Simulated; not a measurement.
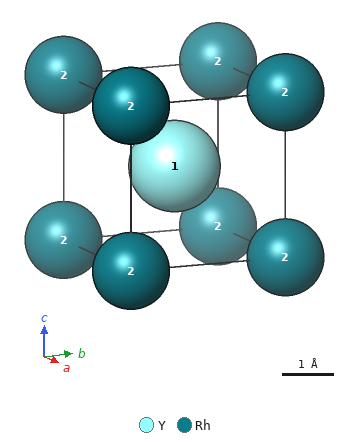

*The structure as given in the input (spheres-only view of the cell of the calculation, seen slightly off an axis; atoms are numbered from 1 in the order of the input). An atom can appear more than once, as a periodic image.*

YRh: elastic-constant calculation (part 1 of 2)

- system: YRh (Pm-3m, 2 atoms in the cell)
- method: DFT PBEsol, scalar-relativistic, plane waves, PAW, no spin polarisation

The structure derives from an entry of the Crystallography Open Database. It belongs to a series of runs on one base structure; here: elastic constants, atoms relaxed. Figures and captions count atoms from 1; the log counts them from 0 in places.

Log
```
band count auto-derived: 20 (N_el = 28.0; filled up to band 14; 18 by the electrons, moments and atoms)
Engine: dft, aarch64-unknown-linux-gnu
Pseudopotentials: kind: paw
Pseudopotential: Y, paw, valence charge 11, recommended cutoff 420 eV (normal), Y.paw
Pseudopotential: Rh, paw, valence charge 17, recommended cutoff 420 eV (normal), Rh.paw
Functional definition: PBEsol
  exchange = pbesol_x
  correlation = pbesol_c
Crystal: 2 atoms, lattice volume = 37.314 Å³
Basis set: ecut = 420 eV, 739 PW (Γ), exchange–correlation on 48×48×48 points (8 copies of the dense FFT grid, shifted against one another)
Bands: 20, of which v1, the nominal top of the filled ones, is band 14 counted from 1 (13 counted from 0)
Symmetry: 48 space group operations
Space group: Pm-3m (ITA 221), of the structure as read, at distance tolerance 3.3e-5 Å
k-points: 84 of 1728
Non-local potential: Y, projectors of the file, l = 0: 3, l = 1: 2, l = 2: 2, l = 3: 1
Non-local potential: Rh, projectors of the file, l = 0: 3, l = 1: 2, l = 2: 2, l = 3: 1
PAW form: soft (Blöchl's): semilocal exchange-correlation on the pseudo side does not see the compensation charge
PAW frozen core: Y, regenerated for the run's functional, and the local potential with it (the file was generated under x = pbe(κ = 0.804, μ = 0.2195149727645171), c = pbe(β = 0.06672455060314922))
PAW frozen core: Rh, regenerated for the run's functional, and the local potential with it (the file was generated under x = pbe(κ = 0.804, μ = 0.2195149727645171), c = pbe(β = 0.06672455060314922))
PAW one-centre angular grid: Y, 590 points (default); XC on 64 Gauss nodes
PAW one-centre angular grid: Rh, 590 points (default); XC on 64 Gauss nodes
Initial density: superposition of atomic densities (neutral atoms: chi_scale 0, normalization atom), corrected by the library's trained network
Initial wavefunctions: pseudopotential atomic-orbital guess
Functional: x = pbesol(κ = 0.804, μ = 0.12345679012345678), c = pbesol(β = 0.046)
SCF iter   1: F=—  HF=-10135.446178 eV  |F-HF|=—  |Δ(HF+E_count)|=         —  Δρ=1.08e-2  dr2=6.10e-2  ethr=1.77e-3  ⟨swp⟩=4.5  Hψ=6712  notcnv=0
preconditioner: auto → none  [metal: Δε(μ)=0.028 eV  Ē_g=13.027 eV  σ=0.150 eV  W_gap=0.05  n_scr=6 (ndim 8)  ℏωp=25.8 eV  f_vac=0.000  D(μ)=0.97/eV (n_scr^D=6)  sad-step TF]
SCF iter   2: F=—  HF=-10135.442330 eV  |F-HF|=—  |Δ(HF+E_count)|=   3.85e-3  Δρ=6.50e-3  dr2=2.52e-2  ethr=2.18e-4  ⟨swp⟩=1.0  Hψ=2352  notcnv=0
SCF iter   3: F=—  HF=-10135.439133 eV  |F-HF|=—  |Δ(HF+E_count)|=   3.20e-3  Δρ=9.71e-4  dr2=3.98e-4  ethr=9.02e-5  ⟨swp⟩=1.0  Hψ=1684  notcnv=0
SCF iter   4: F=—  HF=-10135.439108 eV  |F-HF|=—  |Δ(HF+E_count)|=   2.53e-5  Δρ=1.88e-4  dr2=8.54e-6  ethr=1.42e-6  ⟨swp⟩=2.1  Hψ=2004  notcnv=0
SCF iter   5: F=—  HF=-10135.439120 eV  |F-HF|=—  |Δ(HF+E_count)|=   1.20e-5  Δρ=1.72e-5  dr2=3.88e-8  ethr=3.05e-8  ⟨swp⟩=2.8  Hψ=2950  notcnv=0
SCF iter   6: F=—  HF=-10135.439121 eV  |F-HF|=—  |Δ(HF+E_count)|=   1.17e-6  Δρ=2.55e-6  dr2=1.71e-9  ethr=1.38e-10  ⟨swp⟩=2.1  Hψ=2394  notcnv=0
SCF iter   7: F=—  HF=-10135.439121 eV  |F-HF|=—  |Δ(HF+E_count)|=  7.64e-11  Δρ=3.44e-7  dr2=2.95e-11  ethr=6.09e-12  ⟨swp⟩=2.2  Hψ=2707  notcnv=0
SCF iter   8: F=—  HF=-10135.439121 eV  |F-HF|=—  |Δ(HF+E_count)|=  1.82e-12  Δρ=5.95e-8  dr2=7.07e-13  ethr=1.05e-13 (applied; sched 1.00e-12)  ⟨swp⟩=1.7  Hψ=2004  notcnv=0
SCF iter   9: F=-10135.439121 eV  HF=-10135.439121 eV  |F-HF|=0.00e0  |Δ(HF+E_count)|=  1.82e-12  Δρ=6.30e-9  dr2=1.05e-14  ethr=1.00e-12  ⟨swp⟩=4.0  Hψ=5030  notcnv=0
SCF 1 converged in 9 iterations: F = -10135.439121 eV  dr2 = 1.05e-14
  greatest PAW one-centre occupation: 1.000 electrons in one spin orbital (limit 2), on the Rh atom at site 1 (counted from 0), in its partial waves of l = 0
Crystal: 2 atoms, lattice volume = 36.941 Å³
Symmetry: 16 space group operations
k-points: 196 of 1728
Initial density: handed on by an earlier stage of this run
Initial wavefunctions: those handed on with the density
iter 1 solved again at ethr=1.79e-5 eV; its pass at ethr=3.10e-3 eV (dr2=5.01e-3 eV) is discarded
SCF iter   1: F=—  HF=-10135.425923 eV  |F-HF|=—  |Δ(HF+E_count)|=         —  Δρ=2.88e-3  dr2=4.36e-3  ethr=1.79e-5  ⟨swp⟩=1.6  Hψ=21043  notcnv=0
preconditioner: auto → none  [metal: Δε(μ)=0.035 eV  Ē_g=13.096 eV  σ=0.150 eV  W_gap=0.06  n_scr=6 (ndim 8)  ℏωp=25.9 eV  f_vac=0.000  D(μ)=0.97/eV (n_scr^D=6)]
SCF iter   2: F=—  HF=-10135.425424 eV  |F-HF|=—  |Δ(HF+E_count)|=   4.99e-4  Δρ=9.54e-4  dr2=5.11e-4  ethr=1.56e-5  ⟨swp⟩=1.0  Hψ=3920  notcnv=0
SCF iter   3: F=—  HF=-10135.425342 eV  |F-HF|=—  |Δ(HF+E_count)|=   8.20e-5  Δρ=2.80e-4  dr2=3.66e-5  ethr=1.83e-6  ⟨swp⟩=1.0  Hψ=3940  notcnv=0
SCF iter   4: F=—  HF=-10135.425351 eV  |F-HF|=—  |Δ(HF+E_count)|=   8.86e-6  Δρ=5.81e-5  dr2=4.67e-7  ethr=1.31e-7  ⟨swp⟩=1.2  Hψ=4012  notcnv=0
SCF iter   5: F=—  HF=-10135.425351 eV  |F-HF|=—  |Δ(HF+E_count)|=   5.55e-7  Δρ=1.07e-5  dr2=2.44e-8  ethr=1.67e-9  ⟨swp⟩=2.2  Hψ=5998  notcnv=0
SCF iter   6: F=—  HF=-10135.425351 eV  |F-HF|=—  |Δ(HF+E_count)|=   6.65e-9  Δρ=2.40e-6  dr2=1.09e-9  ethr=8.72e-11  ⟨swp⟩=2.6  Hψ=6852  notcnv=0
SCF iter   7: F=—  HF=-10135.425351 eV  |F-HF|=—  |Δ(HF+E_count)|=  2.16e-10  Δρ=3.70e-7  dr2=2.23e-11  ethr=3.91e-12  ⟨swp⟩=2.6  Hψ=6629  notcnv=0
SCF iter   8: F=—  HF=-10135.425351 eV  |F-HF|=—  |Δ(HF+E_count)|=    0.00e0  Δρ=7.46e-8  dr2=1.66e-12  ethr=7.95e-14 (applied; sched 1.00e-12)  ⟨swp⟩=2.6  Hψ=5580  notcnv=0
SCF iter   9: F=-10135.425351 eV  HF=-10135.425351 eV  |F-HF|=1.82e-12  |Δ(HF+E_count)|=  3.64e-12  Δρ=1.13e-8  dr2=3.71e-14  ethr=1.00e-12  ⟨swp⟩=2.3  Hψ=14221  notcnv=0
SCF 2 converged in 9 iterations: F = -10135.425351 eV  dr2 = 3.71e-14
Crystal: 2 atoms, lattice volume = 37.688 Å³
iter 1 solved again at ethr=2.58e-9 eV; its pass at ethr=3.10e-3 eV (dr2=7.23e-7 eV) is discarded
SCF iter   1: F=—  HF=-10135.448696 eV  |F-HF|=—  |Δ(HF+E_count)|=         —  Δρ=2.43e-4  dr2=7.00e-7  ethr=2.58e-9  ⟨swp⟩=2.1  Hψ=19568  notcnv=0
preconditioner: auto → none  [metal: Δε(μ)=0.003 eV  Ē_g=13.003 eV  σ=0.150 eV  W_gap=0.01  n_scr=6 (ndim 8)  ℏωp=25.7 eV  f_vac=0.000  D(μ)=0.99/eV (n_scr^D=6)]
SCF iter   2: F=—  HF=-10135.448725 eV  |F-HF|=—  |Δ(HF+E_count)|=   2.87e-5  Δρ=1.20e-4  dr2=1.61e-7  ethr=2.50e-9  ⟨swp⟩=1.0  Hψ=3920  notcnv=0
SCF iter   3: F=—  HF=-10135.448729 eV  |F-HF|=—  |Δ(HF+E_count)|=   4.05e-6  Δρ=8.21e-6  dr2=2.00e-9  ethr=5.74e-10  ⟨swp⟩=1.0  Hψ=3920  notcnv=0
SCF iter   4: F=—  HF=-10135.448729 eV  |F-HF|=—  |Δ(HF+E_count)|=   1.66e-8  Δρ=4.00e-7  dr2=4.55e-11  ethr=7.16e-12  ⟨swp⟩=2.1  Hψ=6362  notcnv=0
SCF iter   5: F=—  HF=-10135.448729 eV  |F-HF|=—  |Δ(HF+E_count)|=  1.46e-11  Δρ=1.28e-7  dr2=2.45e-12  ethr=1.62e-13 (applied; sched 1.00e-12)  ⟨swp⟩=2.7  Hψ=6790  notcnv=0
SCF iter   6: F=—  HF=-10135.448729 eV  |F-HF|=—  |Δ(HF+E_count)|=  3.64e-12  Δρ=2.35e-8  dr2=1.12e-13  ethr=8.75e-15 (applied; sched 1.00e-12)  ⟨swp⟩=2.2  Hψ=5449  notcnv=0
SCF iter   7: F=-10135.448729 eV  HF=-10135.448729 eV  |F-HF|=3.64e-12  |Δ(HF+E_count)|=    0.00e0  Δρ=5.50e-9  dr2=7.14e-15  ethr=1.00e-12  ⟨swp⟩=4.0  Hψ=11090  notcnv=0
SCF 3 converged in 7 iterations: F = -10135.448729 eV  dr2 = 7.14e-15
Crystal: 2 atoms, lattice volume = 37.501 Å³
SCF iter   1: F=—  HF=-10135.444429 eV  |F-HF|=—  |Δ(HF+E_count)|=         —  Δρ=8.78e-5  dr2=6.05e-8  ethr=1.00e-12  ⟨swp⟩=8.6  Hψ=26942  notcnv=0
preconditioner: auto → none  [metal: Δε(μ)=0.021 eV  Ē_g=13.028 eV  σ=0.150 eV  W_gap=0.03  n_scr=6 (ndim 8)  ℏωp=25.7 eV  f_vac=0.000  D(μ)=0.99/eV (n_scr^D=6)]
SCF iter   2: F=—  HF=-10135.444431 eV  |F-HF|=—  |Δ(HF+E_count)|=   1.60e-6  Δρ=4.39e-5  dr2=1.50e-8  ethr=1.00e-12  ⟨swp⟩=2.0  Hψ=8225  notcnv=0
SCF iter   3: F=—  HF=-10135.444431 eV  |F-HF|=—  |Δ(HF+E_count)|=   5.34e-7  Δρ=4.82e-7  dr2=2.82e-11  ethr=1.00e-12  ⟨swp⟩=2.0  Hψ=6065  notcnv=0
SCF iter   4: F=—  HF=-10135.444431 eV  |F-HF|=—  |Δ(HF+E_count)|=  2.00e-11  Δρ=5.99e-8  dr2=9.09e-13  ethr=1.01e-13 (applied; sched 1.00e-12)  ⟨swp⟩=2.3  Hψ=6421  notcnv=0
SCF iter   5: F=-10135.444431 eV  HF=-10135.444431 eV  |F-HF|=3.64e-12  |Δ(HF+E_count)|=  1.82e-12  Δρ=1.35e-8  dr2=3.75e-14  ethr=1.00e-12  ⟨swp⟩=4.0  Hψ=11546  notcnv=0
SCF 4 converged in 5 iterations: F = -10135.444431 eV  dr2 = 3.75e-14
Crystal: 2 atoms, lattice volume = 37.128 Å³
SCF iter   1: F=—  HF=-10135.432769 eV  |F-HF|=—  |Δ(HF+E_count)|=         —  Δρ=2.42e-6  dr2=1.03e-9  ethr=1.00e-12  ⟨swp⟩=8.6  Hψ=27256  notcnv=0
preconditioner: auto → none  [metal: Δε(μ)=0.012 eV  Ē_g=13.077 eV  σ=0.150 eV  W_gap=0.02  n_scr=6 (ndim 8)  ℏωp=25.9 eV  f_vac=0.000  D(μ)=0.98/eV (n_scr^D=6)]
SCF iter   2: F=—  HF=-10135.432769 eV  |F-HF|=—  |Δ(HF+E_count)|=  2.33e-10  Δρ=8.03e-7  dr2=8.94e-11  ethr=1.00e-12  ⟨swp⟩=2.0  Hψ=7774  notcnv=0
SCF iter   3: F=—  HF=-10135.432769 eV  |F-HF|=—  |Δ(HF+E_count)|=  3.64e-12  Δρ=1.71e-7  dr2=3.47e-12  ethr=3.19e-13 (applied; sched 1.00e-12)  ⟨swp⟩=1.1  Hψ=3945  notcnv=0
SCF iter   4: F=-10135.432769 eV  HF=-10135.432769 eV  |F-HF|=0.00e0  |Δ(HF+E_count)|=    0.00e0  Δρ=1.82e-8  dr2=3.91e-14  ethr=1.00e-12  ⟨swp⟩=2.9  Hψ=14567  notcnv=0
SCF 5 converged in 4 iterations: F = -10135.432769 eV  dr2 = 3.91e-14
Symmetry: 8 space group operations
k-points: 301 of 1728
iter 1 solved again at ethr=3.02e-7 eV; its pass at ethr=3.10e-3 eV (dr2=8.46e-5 eV) is discarded
SCF iter   1: F=—  HF=-10135.438557 eV  |F-HF|=—  |Δ(HF+E_count)|=         —  Δρ=7.35e-4  dr2=8.15e-5  ethr=3.02e-7  ⟨swp⟩=2.2  Hψ=35111  notcnv=0
preconditioner: auto → none  [metal: Δε(μ)=0.036 eV  Ē_g=13.053 eV  σ=0.150 eV  W_gap=0.06  n_scr=6 (ndim 8)  ℏωp=25.8 eV  f_vac=0.000  D(μ)=0.99/eV (n_scr^D=6)]
SCF iter   2: F=—  HF=-10135.438553 eV  |F-HF|=—  |Δ(HF+E_count)|=   3.82e-6  Δρ=3.08e-4  dr2=1.30e-5  ethr=2.91e-7  ⟨swp⟩=1.0  Hψ=6020  notcnv=0
SCF iter   3: F=—  HF=-10135.438551 eV  |F-HF|=—  |Δ(HF+E_count)|=   1.76e-6  Δρ=3.34e-5  dr2=7.63e-8  ethr=4.65e-8  ⟨swp⟩=2.2  Hψ=10324  notcnv=0
SCF iter   4: F=—  HF=-10135.438551 eV  |F-HF|=—  |Δ(HF+E_count)|=   2.59e-7  Δρ=3.57e-6  dr2=2.90e-9  ethr=2.72e-10  ⟨swp⟩=2.5  Hψ=8268  notcnv=0
SCF iter   5: F=—  HF=-10135.438551 eV  |F-HF|=—  |Δ(HF+E_count)|=  7.40e-10  Δρ=7.39e-7  dr2=1.12e-10  ethr=1.03e-11  ⟨swp⟩=3.0  Hψ=11165  notcnv=0
SCF iter   6: F=—  HF=-10135.438551 eV  |F-HF|=—  |Δ(HF+E_count)|=  2.18e-11  Δρ=1.63e-7  dr2=8.56e-12  ethr=3.99e-13 (applied; sched 1.00e-12)  ⟨swp⟩=2.0  Hψ=9026  notcnv=0
SCF iter   7: F=—  HF=-10135.438551 eV  |F-HF|=—  |Δ(HF+E_count)|=  1.82e-12  Δρ=3.44e-8  dr2=2.19e-13  ethr=3.06e-14 (applied; sched 1.00e-12)  ⟨swp⟩=2.9  Hψ=10475  notcnv=0
SCF iter   8: F=-10135.438551 eV  HF=-10135.438551 eV  |F-HF|=3.64e-12  |Δ(HF+E_count)|=  3.64e-12  Δρ=4.56e-9  dr2=3.83e-15  ethr=1.00e-12  ⟨swp⟩=4.0  Hψ=17432  notcnv=0
SCF 6 converged in 8 iterations: F = -10135.438551 eV  dr2 = 3.83e-15
iter 1 solved again at ethr=1.73e-9 eV; its pass at ethr=3.10e-3 eV (dr2=4.83e-7 eV) is discarded
SCF iter   1: F=—  HF=-10135.438530 eV  |F-HF|=—  |Δ(HF+E_count)|=         —  Δρ=1.45e-4  dr2=4.50e-7  ethr=1.73e-9  ⟨swp⟩=2.2  Hψ=29844  notcnv=0
preconditioner: auto → none  [metal: Δε(μ)=0.035 eV  Ē_g=13.053 eV  σ=0.150 eV  W_gap=0.06  n_scr=6 (ndim 8)  ℏωp=25.8 eV  f_vac=0.000  D(μ)=0.99/eV (n_scr^D=6)]
SCF iter   2: F=—  HF=-10135.438549 eV  |F-HF|=—  |Δ(HF+E_count)|=   1.97e-5  Δρ=7.13e-5  dr2=6.09e-8  ethr=1.61e-9  ⟨swp⟩=1.0  Hψ=6020  notcnv=0
SCF iter   3: F=—  HF=-10135.438551 eV  |F-HF|=—  |Δ(HF+E_count)|=   1.66e-6  Δρ=1.28e-5  dr2=5.22e-9  ethr=2.17e-10  ⟨swp⟩=1.0  Hψ=6022  notcnv=0
SCF iter   4: F=—  HF=-10135.438551 eV  |F-HF|=—  |Δ(HF+E_count)|=   5.13e-8  Δρ=1.16e-6  dr2=2.72e-11  ethr=1.86e-11  ⟨swp⟩=2.3  Hψ=8849  notcnv=0
SCF iter   5: F=—  HF=-10135.438551 eV  |F-HF|=—  |Δ(HF+E_count)|=  4.18e-10  Δρ=1.55e-7  dr2=2.62e-12  ethr=9.70e-14 (applied; sched 1.00e-12)  ⟨swp⟩=2.2  Hψ=10362  notcnv=0
SCF iter   6: F=—  HF=-10135.438551 eV  |F-HF|=—  |Δ(HF+E_count)|=    0.00e0  Δρ=2.83e-8  dr2=1.49e-13  ethr=9.36e-15 (applied; sched 1.00e-12)  ⟨swp⟩=2.6  Hψ=9800  notcnv=0
SCF iter   7: F=-10135.438551 eV  HF=-10135.438551 eV  |F-HF|=5.46e-12  |Δ(HF+E_count)|=    0.00e0  Δρ=3.71e-9  dr2=3.14e-15  ethr=1.00e-12  ⟨swp⟩=3.7  Hψ=16240  notcnv=0
SCF 7 converged in 7 iterations: F = -10135.438551 eV  dr2 = 3.14e-15
```

Timing: the PBEsol elastic-constant run behind this (2 atoms in its input) took 64 s of wall time on one thread of Arm Neoverse V2, with a peak memory of 0.48 GiB. The command was `dft run input.yaml --threads 1 --pin off --max-ram 3072MiB --backend cpu --events-out ev --progress --plain --runs-dir out`. The host was shared with other jobs. The program was a development build.
